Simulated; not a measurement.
# ZnO: a line through an energy map, part 2 of 2

How does the energy of ZnO (P6_3mc, No. 186; 4 atoms in the cell) vary with normal strain along z, at engineering shear strain xz = 0 %?

DFT LDA, scalar-relativistic, plane waves, PAW.

**6. Grid point (0 %, 3.7 %)**

The input, input.yaml:

```yaml
crystal:
  lattice:
    - [3.1871780739, 0.0, 0.0]
    - [-1.5935890369, 2.7601771784, 0.0]
    - [0.0, 0.0, 5.3423148335]
  atoms:
    - { symbol: Zn, position: [0.3333333333, 0.6666666667, 0.0018514197] }
    - { symbol: Zn, position: [0.6666666667, 0.3333333333, 0.5018514197] }
    - { symbol: O, position: [0.3333333333, 0.6666666667, 0.3802485803] }
    - { symbol: O, position: [0.6666666667, 0.3333333333, 0.8802485803] }
basis:
  ecutwfc: 520.0
kpoints:
  mp_grid: { grid: [12, 12, 6] }
hamiltonian:
  xc: lda
  pseudopotentials: { kind: paw, paw: { folder: soft_1 } }
scf:
  occupations: { method: gaussian, width: 0.05 }
output:
  forces: true
  stress: true
  eigenvalues: true
```

The run is started by

```
$ dft run input.yaml --threads 1 --pin off --max-ram 2048MiB --backend cpu --events-out ev --progress --plain --runs-dir out
```

The log of the run:

```text
Warning: <dir> the record states the generating functional pbe (its physics header spells it `PBE`), which answers neither for hamiltonian.xc's functional nor for the lda family's — results may be inconsistent (PPs are generated against a specific XC)
Warning: <dir> the record states the generating functional pbe (its physics header spells it `PBE`), which answers neither for hamiltonian.xc's functional nor for the lda family's — results may be inconsistent (PPs are generated against a specific XC)
Warning: RAYON_NUM_THREADS=1 ignored (pool sized by the plan → 1); use --threads N
Engine: dft, aarch64-unknown-linux-gnu
Pseudopotentials: kind: paw
Pseudopotential: Zn, paw, valence charge 12, recommended cutoff 420 eV (normal), <dir>
Pseudopotential: O, paw, valence charge 6, recommended cutoff 420 eV (normal), <dir>
Functional definition: SPW92
  exchange = slater_x
  correlation = pw_c
Crystal: 4 atoms, lattice volume = 46.997 Å³
Basis set: ecut = 520 eV, 1285 PW (Γ)
Bands: 22, of which v1, the nominal top of the filled ones, is band 18 counted from 1 (17 counted from 0)
Symmetry: 12 space group operations
Space group: P63mc (ITA 186), of the structure as read, at distance tolerance 3.6e-5 Å
k-points: 76 of 864 (time reversal used)
Non-local potential: Zn, projectors of the file, l = 0: 2, l = 1: 2, l = 2: 3, l = 3: 1
Non-local potential: O, projectors of the file, l = 0: 2, l = 1: 2, l = 2: 1
PAW form: soft (Blöchl's): semilocal exchange-correlation on the pseudo side does not see the compensation charge
PAW frozen core: Zn, regenerated for the run's functional, and the local potential with it (the file was generated under x = pbe(κ = 0.804, μ = 0.2195149727645171), c = pbe(β = 0.06672455060314922))
PAW frozen core: O, regenerated for the run's functional, and the local potential with it (the file was generated under x = pbe(κ = 0.804, μ = 0.2195149727645171), c = pbe(β = 0.06672455060314922))
PAW one-centre angular grid: Zn, 590 points (default); XC on 64 Gauss nodes
PAW one-centre angular grid: O, 110 points (default); XC on 64 Gauss nodes
Initial density: superposition of atomic densities (chi_scale 0.1, normalization cell, long waves kept (reshape's long-wave potential 0.00 eV rms))
Initial wavefunctions: pseudopotential atomic-orbital guess
Functional: x = slater, c = lda
SCF iter   1: F=—  HF=-7604.891583 eV  |F-HF|=—  |Δ(HF+E_count)|=         —  Δρ=1.10e-1  dr2=3.08e0  ethr=3.10e-3  ⟨swp⟩=6.0  Hψ=8651  notcnv=0
preconditioner: auto → Resta (q_TF=auto, 2.610 Å⁻¹)  ε∞=6.5  [insulator: Δε(μ)=1.110 eV  Ē_g=13.910 eV  σ=0.050 eV  W_gap=1.00  n_scr=22 (ndim 8)  ℏωp=32.5 eV  f_vac=0.000  D(μ)=0.00/eV (n_scr^D=0)  ε∞_Penn≈6.5]
SCF iter   2: F=—  HF=-7604.042136 eV  |F-HF|=—  |Δ(HF+E_count)|=   8.49e-1  Δρ=2.31e-2  dr2=1.84e-1  ethr=3.10e-3  ⟨swp⟩=2.8  Hψ=3926  notcnv=0
SCF iter   3: F=—  HF=-7603.921582 eV  |F-HF|=—  |Δ(HF+E_count)|=   1.21e-1  Δρ=1.70e-2  dr2=1.20e-1  ethr=5.12e-4  ⟨swp⟩=2.0  Hψ=3799  notcnv=0
SCF iter   4: F=—  HF=-7603.909088 eV  |F-HF|=—  |Δ(HF+E_count)|=   1.25e-2  Δρ=7.60e-3  dr2=1.64e-2  ethr=3.33e-4  ⟨swp⟩=2.1  Hψ=3204  notcnv=0
SCF iter   5: F=—  HF=-7603.917367 eV  |F-HF|=—  |Δ(HF+E_count)|=   8.28e-3  Δρ=2.09e-3  dr2=2.53e-3  ethr=4.56e-5  ⟨swp⟩=2.0  Hψ=3754  notcnv=0
SCF iter   6: F=—  HF=-7603.916974 eV  |F-HF|=—  |Δ(HF+E_count)|=   3.93e-4  Δρ=8.29e-4  dr2=2.16e-4  ethr=7.02e-6  ⟨swp⟩=2.9  Hψ=3030  notcnv=0
SCF iter   7: F=—  HF=-7603.917020 eV  |F-HF|=—  |Δ(HF+E_count)|=   4.60e-5  Δρ=1.74e-4  dr2=6.72e-6  ethr=6.01e-7  ⟨swp⟩=2.9  Hψ=3220  notcnv=0
SCF iter   8: F=—  HF=-7603.917020 eV  |F-HF|=—  |Δ(HF+E_count)|=   8.53e-8  Δρ=1.99e-5  dr2=2.12e-7  ethr=1.87e-8  ⟨swp⟩=2.0  Hψ=2669  notcnv=0
SCF iter   9: F=-7603.917020 eV  HF=-7603.917020 eV  |F-HF|=1.22e-9  |Δ(HF+E_count)|=   8.43e-8  Δρ=3.06e-6  dr2=4.85e-9  ethr=2.78e-10  ⟨swp⟩=5.1  Hψ=7748  notcnv=0
SCF 1 converged in 9 iterations: F = -7603.917020 eV  dr2 = 4.85e-9
SCF converged after 9 iterations
Free energy (F): -7603.917020 eV
Harris-Foulkes:  -7603.917020 eV  (|F-HF|=1.22e-9)
Internal energy: -7603.917020 eV  (E = F + TS)
E sigma→0 (E₀):  -7603.917020 eV
Fermi energy:    7.303963 eV
--- Per-component energies (eV) ---
  E_band       = 52.175930
  E_kinetic    = 628.527879
  E_local      = -4425.540921  (includes V_loc(G=0)·N_el)
  E_nonlocal   = 1764.171374
  E_hartree    = 1654.414301
  E_xc         = -294.654611
  E_vxc        = -282.220013  (∫ρ·V_xc dr)
  E_paw        = -3958.954914  (= ΣΔE_a)
  E_vpaw       = -941.592594  (= ΣTr[D̂ρ^β])
  E_aug_tail   = 0.000525  (compensation charges beyond the density's cutoff)
  E_ewald      = -2975.188783
  E_core_change = 3.308130  (= ΣΔE_core)
  E_smearing   = -0.000000  (= −TS)
  E_closure    = 0.000000  (closes the sum)
  Σ components = -7603.917020   (vs F -7603.917020, Δ=0.00e0)
--- Forces (eV/Å), atoms counted from 1 ---
  atom   1  Zn     0.00000000    -0.00000000     0.24062098
  atom   2  Zn    -0.00000000     0.00000000     0.24062098
  atom   3  O     -0.00000000     0.00000000    -0.24062354
  atom   4  O      0.00000000    -0.00000000    -0.24062354
  max |Σ_I F_I| component: 5.12e-6 eV/Å
--- Stress (GPa, compression-positive) ---
       -2.526149       0.000000       0.000000
        0.000000      -2.526149       0.000000
        0.000000       0.000000     -10.265809
  P = ⅓ Tr σ = -5.1060 GPa (-51.060 kbar)
--- Band table (eV; the first three rows and the last of 76) ---
  k-point 0: bands = ["-11.0123", "-10.2730", "1.0280", "1.0601", "1.0601", "1.1092", "1.2378", "1.2378", "2.2962", "2.2962", "2.4876", "2.4876", "2.8129", "6.2339", "6.2339", "6.7703", "6.9635", "6.9635", "7.6419", "12.1942", "14.6825", "20.0388"]
  k-point 1: bands = ["-10.9659", "-10.3259", "0.9538", "1.0634", "1.0677", "1.0677", "1.2210", "1.2210", "2.3128", "2.3128", "2.4790", "2.4790", "3.0858", "6.1942", "6.2832", "6.2832", "6.9151", "6.9151", "8.2853", "11.9091", "14.9356", "19.2696"]
  k-point 2: bands = ["-10.8370", "-10.4678", "0.8610", "0.9576", "1.0913", "1.0913", "1.1793", "1.1793", "2.3555", "2.3555", "2.4521", "2.4521", "3.7330", "5.3679", "6.4176", "6.4176", "6.7826", "6.7826", "9.2747", "11.2069", "15.5935", "17.8661"]
  k-point 75: bands = ["-10.0361", "-10.0361", "1.1244", "1.1244", "1.2391", "1.2391", "1.9037", "1.9037", "2.2772", "2.2772", "2.8457", "2.8457", "3.0636", "3.0636", "4.1466", "4.1466", "5.5308", "5.5308", "14.6483", "14.6483", "14.8006", "14.8006"]
```

It took 23 s on 1 thread of Arm Neoverse N1, shared host; peak memory 0.37 GiB.

On the map this point reads 14 meV/atom.

**7. A further run, with the input changed**

input.yaml: that of step 6 with these lines changed.

```diff
@@ -19,5 +19,6 @@
   occupations: { method: gaussian, width: 0.05 }
+  max_iter: 5
 output:
   forces: true
+  eigenvalues: true
   stress: true
-  eigenvalues: true
```

The run is started by

```
$ dft run input.yaml --threads 1 --pin off --max-ram 2048MiB --backend cpu --events-out ev --progress --plain --runs-dir out
```

The log of the run:

```text
Warning: <dir> the record states the generating functional pbe (its physics header spells it `PBE`), which answers neither for hamiltonian.xc's functional nor for the lda family's — results may be inconsistent (PPs are generated against a specific XC)
Warning: <dir> the record states the generating functional pbe (its physics header spells it `PBE`), which answers neither for hamiltonian.xc's functional nor for the lda family's — results may be inconsistent (PPs are generated against a specific XC)
Warning: RAYON_NUM_THREADS=1 ignored (pool sized by the plan → 1); use --threads N
[... 7 set-up lines as earlier in the session ...]
Crystal: 4 atoms, lattice volume = 46.997 Å³
Basis set: ecut = 520 eV, 1285 PW (Γ)
Bands: 22, of which v1, the nominal top of the filled ones, is band 18 counted from 1 (17 counted from 0)
[... 2 set-up lines as earlier in the session ...]
k-points: 76 of 864 (time reversal used)
[... 10 set-up lines as earlier in the session ...]
SCF iter   1: F=—  HF=-7604.891583 eV  |F-HF|=—  |Δ(HF+E_count)|=         —  Δρ=1.10e-1  dr2=3.08e0  ethr=3.10e-3  ⟨swp⟩=6.0  Hψ=8651  notcnv=0
preconditioner: auto → Resta (q_TF=auto, 2.610 Å⁻¹)  ε∞=6.5  [insulator: Δε(μ)=1.110 eV  Ē_g=13.910 eV  σ=0.050 eV  W_gap=1.00  n_scr=22 (ndim 8)  ℏωp=32.5 eV  f_vac=0.000  D(μ)=0.00/eV (n_scr^D=0)  ε∞_Penn≈6.5]
SCF iter   2: F=—  HF=-7604.042136 eV  |F-HF|=—  |Δ(HF+E_count)|=   8.49e-1  Δρ=2.31e-2  dr2=1.84e-1  ethr=3.10e-3  ⟨swp⟩=2.8  Hψ=3926  notcnv=0
SCF iter   3: F=—  HF=-7603.921569 eV  |F-HF|=—  |Δ(HF+E_count)|=   1.21e-1  Δρ=1.69e-2  dr2=1.19e-1  ethr=5.12e-4  ⟨swp⟩=3.9  Hψ=12774  notcnv=0
SCF iter   4: F=—  HF=-7603.909094 eV  |F-HF|=—  |Δ(HF+E_count)|=   1.25e-2  Δρ=7.51e-3  dr2=1.62e-2  ethr=3.31e-4  ⟨swp⟩=3.8  Hψ=11329  notcnv=0
SCF iter   5: F=—  HF=-7603.917352 eV  |F-HF|=—  |Δ(HF+E_count)|=   8.26e-3  Δρ=2.10e-3  dr2=2.51e-3  ethr=4.50e-5  ⟨swp⟩=3.4  Hψ=11388  notcnv=0
Error: did not converge after 5 iterations: dr2 = 2.51e-3 (threshold 1.00e-7), under the density mixer `msr1`, which `scf.mixing.algorithm: auto` chose by the deck's other keys (type `scf.mixing.algorithm: msr1` to keep it); raise `scf.max_iter`, which need not help a stalled SCF, or adjust the mixing (`scf.mixing`) or, under a smearing, its width (`scf.occupations.width`, in either direction: another width is another result); this SCF holds its density and magnetisation to the symmetry operations that it keeps, and cannot end on a state that breaks one of them: if the state sought breaks one, re-run with `crystal.symmetry.detect: false`, without `crystal.symmetry.time_reversal: true`, on a non-collinear deck whose state breaks time reversal, with `crystal.symmetry.time_reversal: false` beside it (there exact exchange or a DFT+U term alone can polarise the run; a magnetic state wants starting moments), where the deck allows it (that run may end on another state, and need not converge either) — the other mixer that `auto` picks from is left to try (`scf.mixing.algorithm: broyden`); it can need more iterations, either can converge an SCF that the other leaves open, and the two can end on different states; the input reference at `scf.mixing.algorithm` says more, and from which start to try it
```

Run time: 23 s. Hardware: 1 thread of Arm Neoverse N1, shared host; peak memory 0.34 GiB.

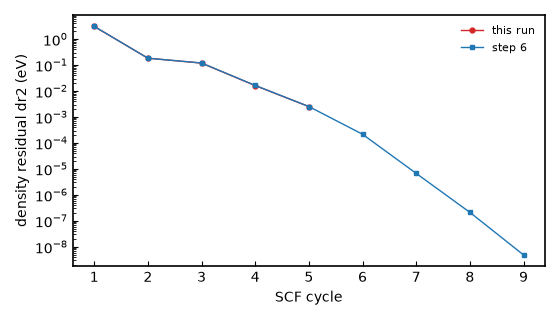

Residual by cycle in both runs.

**8. Reading the log**

The SCF did not converge in 5 cycles. The density residual dr2 fell from 3.08 to 0.00251 eV (threshold 1.0e-7) and was still falling. Its last energy is not a result.

In the input, scf.max_iter is 5. The limit on iterations ended the loop before it was done.

The cure: delete scf.max_iter (the default then holds).

**9. The run at (0 %, 7.3 %)**

input.yaml: that of step 6 with these lines changed.

```diff
@@ -4,3 +4,3 @@
     - [-1.5935890369, 2.7601771784, 0.0]
-    - [0.0, 0.0, 5.3423148335]
+    - [0.0, 0.0, 5.530921685]
   atoms:
```

The run is started by

```
$ dft run input.yaml --threads 1 --pin off --max-ram 2048MiB --backend cpu --events-out ev --progress --plain --runs-dir out
```

The log of the run:

```text
[... 36 lines left out ...]
SCF 1 converged in 9 iterations: F = -7603.771679 eV  dr2 = 3.43e-9
SCF converged after 9 iterations
Free energy (F): -7603.771679 eV
Harris-Foulkes:  -7603.771679 eV  (|F-HF|=1.38e-9)
Internal energy: -7603.771679 eV  (E = F + TS)
E sigma→0 (E₀):  -7603.771679 eV
Fermi energy:    6.763778 eV
--- Per-component energies (eV) ---
  E_band       = 37.401925
  E_kinetic    = 626.418709
  E_local      = -4481.374712  (includes V_loc(G=0)·N_el)
  E_nonlocal   = 1763.714834
  E_hartree    = 1675.448799
  E_xc         = -293.924904
  E_vxc        = -281.284178  (∫ρ·V_xc dr)
  E_paw        = -3958.510234  (= ΣΔE_a)
  E_vpaw       = -940.970686  (= ΣTr[D̂ρ^β])
  E_aug_tail   = 0.000544  (compensation charges beyond the density's cutoff)
  E_ewald      = -2938.852845
  E_core_change = 3.308130  (= ΣΔE_core)
  E_smearing   = -0.000000  (= −TS)
  E_closure    = -0.000000  (closes the sum)
  Σ components = -7603.771679   (vs F -7603.771679, Δ=0.00e0)
--- Forces (eV/Å), atoms counted from 1 ---
  atom   1  Zn    -0.00000000     0.00000000     0.29290445
  atom   2  Zn     0.00000000    -0.00000000     0.29290445
  atom   3  O      0.00000000     0.00000000    -0.29290688
  atom   4  O     -0.00000000     0.00000000    -0.29290688
  max |Σ_I F_I| component: 4.85e-6 eV/Å
--- Stress (GPa, compression-positive) ---
       -4.582070      -0.000000      -0.000000
       -0.000000      -4.582070      -0.000000
       -0.000000       0.000000     -17.360773
  P = ⅓ Tr σ = -8.8416 GPa (-88.416 kbar)
--- Band table (eV; the first three rows and the last of 76) ---
  k-point 0: bands = ["-11.2603", "-10.6299", "0.6818", "0.6818", "0.6985", "0.7384", "0.8318", "0.8318", "1.8452", "1.8452", "1.9997", "1.9997", "2.3588", "5.8665", "5.8665", "6.1953", "6.4833", "6.4833", "7.0412", "11.6333", "13.7884", "18.7762"]
  k-point 1: bands = ["-11.2206", "-10.6749", "0.6373", "0.6889", "0.6889", "0.7037", "0.8186", "0.8186", "1.8579", "1.8579", "1.9921", "1.9921", "2.6035", "5.6104", "5.9080", "5.9080", "6.4422", "6.4422", "7.6807", "11.3106", "14.0794", "18.1319"]
  k-point 2: bands = ["-11.1105", "-10.7956", "0.5578", "0.6238", "0.7105", "0.7105", "0.7851", "0.7851", "1.8911", "1.8911", "1.9689", "1.9689", "3.1986", "4.7802", "6.0212", "6.0212", "6.3297", "6.3297", "8.6503", "10.5693", "14.7680", "16.8978"]
  k-point 75: bands = ["-10.3395", "-10.3395", "0.8556", "0.8556", "0.8667", "0.8667", "1.5428", "1.5428", "1.8129", "1.8129", "2.3475", "2.3475", "2.5808", "2.5808", "3.7337", "3.7337", "5.0153", "5.0153", "13.7959", "13.7959", "14.2299", "14.2299"]
```

Wall time 25 s (1 thread of Arm Neoverse N1, shared host); peak memory 0.38 GiB.

That is 50 meV/atom from the zero.

**10. Point (0 %, 11.0 %)**

input.yaml: that of step 9 with these lines changed.

```diff
@@ -4,3 +4,3 @@
     - [-1.5935890369, 2.7601771784, 0.0]
-    - [0.0, 0.0, 5.530921685]
+    - [0.0, 0.0, 5.7200438557]
   atoms:
```

The run is started by

```
$ dft run input.yaml --threads 1 --pin off --max-ram 2048MiB --backend cpu --events-out ev --progress --plain --runs-dir out
```

The log of the run:

```text
[... 36 lines left out ...]
SCF 1 converged in 9 iterations: F = -7603.564624 eV  dr2 = 3.18e-9
SCF converged after 9 iterations
Free energy (F): -7603.564624 eV
Harris-Foulkes:  -7603.564624 eV  (|F-HF|=1.62e-9)
Internal energy: -7603.564624 eV  (E = F + TS)
E sigma→0 (E₀):  -7603.564624 eV
Fermi energy:    6.259253 eV
--- Per-component energies (eV) ---
  E_band       = 23.401521
  E_kinetic    = 624.592365
  E_local      = -4538.595816  (includes V_loc(G=0)·N_el)
  E_nonlocal   = 1763.328182
  E_hartree    = 1697.461091
  E_xc         = -293.268597
  E_vxc        = -280.440441  (∫ρ·V_xc dr)
  E_paw        = -3958.108757  (= ΣΔE_a)
  E_vpaw       = -940.404501  (= ΣTr[D̂ρ^β])
  E_aug_tail   = 0.000526  (compensation charges beyond the density's cutoff)
  E_ewald      = -2902.281749
  E_core_change = 3.308130  (= ΣΔE_core)
  E_smearing   = -0.000000  (= −TS)
  E_closure    = -0.000000  (closes the sum)
  Σ components = -7603.564624   (vs F -7603.564624, Δ=0.00e0)
--- Forces (eV/Å), atoms counted from 1 ---
  atom   1  Zn     0.00000000    -0.00000000     0.21337729
  atom   2  Zn    -0.00000000     0.00000000     0.21337729
  atom   3  O     -0.00000000     0.00000000    -0.21337857
  atom   4  O      0.00000000    -0.00000000    -0.21337857
  max |Σ_I F_I| component: 2.55e-6 eV/Å
--- Stress (GPa, compression-positive) ---
       -6.278151       0.000000       0.000000
        0.000000      -6.278151       0.000000
        0.000000       0.000000     -22.195970
  P = ⅓ Tr σ = -11.5841 GPa (-115.841 kbar)
--- Band table (eV; the first three rows and the last of 76) ---
  k-point 0: bands = ["-11.5011", "-10.9656", "0.3185", "0.3185", "0.3796", "0.3796", "0.4445", "0.4445", "1.4117", "1.4117", "1.5357", "1.5357", "1.9389", "5.5186", "5.5186", "5.6438", "6.0380", "6.0380", "6.4766", "11.0765", "12.9854", "17.6659"]
  k-point 1: bands = ["-11.4673", "-11.0037", "0.3250", "0.3250", "0.3280", "0.3540", "0.4340", "0.4340", "1.4216", "1.4216", "1.5291", "1.5291", "2.1598", "5.0585", "5.5534", "5.5534", "6.0033", "6.0033", "7.1081", "10.7221", "13.3093", "17.1174"]
  k-point 2: bands = ["-11.3734", "-11.1060", "0.2575", "0.2955", "0.3442", "0.3442", "0.4070", "0.4070", "1.4474", "1.4474", "1.5097", "1.5097", "2.7090", "4.2329", "5.6485", "5.6485", "5.9083", "5.9083", "8.0580", "9.9551", "14.0191", "16.0238"]
  k-point 75: bands = ["-10.6294", "-10.6294", "0.4818", "0.4818", "0.5991", "0.5991", "1.1897", "1.1897", "1.3700", "1.3700", "1.8738", "1.8738", "2.1397", "2.1397", "3.3558", "3.3558", "4.5538", "4.5538", "13.0022", "13.0022", "13.6864", "13.6864"]
```

It took 25 s on 1 thread of Arm Neoverse N1, shared host; peak memory 0.38 GiB.

Energy on the map's scale: 102 meV/atom.

**11. Results**

The summary covers parts 1 to 2.

| normal strain along z (%) | step | energy (meV/atom) | slope (meV/atom per %) | pressure (GPa) | band gap on the k-mesh (eV) | largest force on an atom (eV/Å) |
| --- | --- | --- | --- | --- | --- | --- |
| −11.0 | 3 | 206 | −45 | 29.1 | 1.01 | 2.79 |
| −7.3 | 4 | 80 | −25 | 16.3 | 0.97 | 1.39 |
| −3.7 | 5 | 18 | −10 | 6.9 | 0.91 | 0.51 |
| 0.0 | – | 0 | 0 | 0.0 | 0.80 | 0.00 |
| 3.7 | 6 | 14 | 7 | −5.1 | 0.68 | 0.24 |
| 7.3 | 9 | 50 | 12 | −8.8 | 0.56 | 0.29 |
| 11.0 | 10 | 102 | 16 | −11.6 | 0.44 | 0.21 |

Energies count from the relaxed crystal. Rows without a step come from runs not printed here or follow by symmetry. Slopes come from the forces (and the stress, where the cell changes), not from differences of energies.

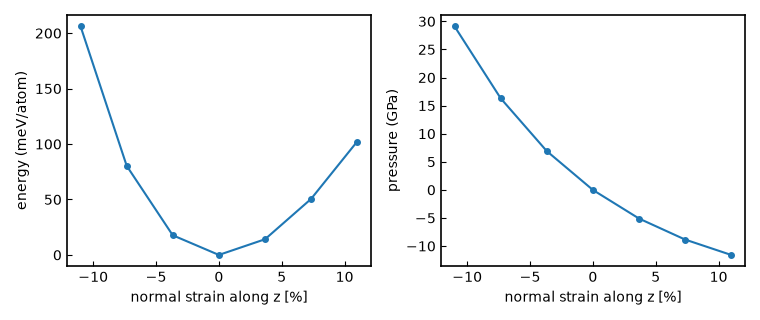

Energy and pressure along the line.

```
                                         run                      outcome
step 7, run with max_iter 5 (against step 6)  not converged, 5 SCF cycles
```

**Reading.** Along the line the energy is lowest at 0.0 %, 0 meV/atom from the zero. A fit to energies and slopes at the lowest point and its two neighbours puts the minimum at 0.00 %, with a curvature of about 2.3 meV/atom per %². Divided by the reference volume, that is a stiffness of about 330 GPa for this pattern of strain, with the ions clamped. The well is lopsided: two grid steps out, the energy rises by 80 meV/atom towards smaller values and 50 meV/atom towards larger ones. The highest point computed, at −11.0 %, lies 206 meV/atom above the lowest. This is one cut through a surface in two coordinates; it holds the lowest point sampled, which need not be a minimum.

The gaps are Kohn-Sham values of a semilocal functional, not quasiparticle or optical gaps. Such gaps usually fall short of the measured ones.
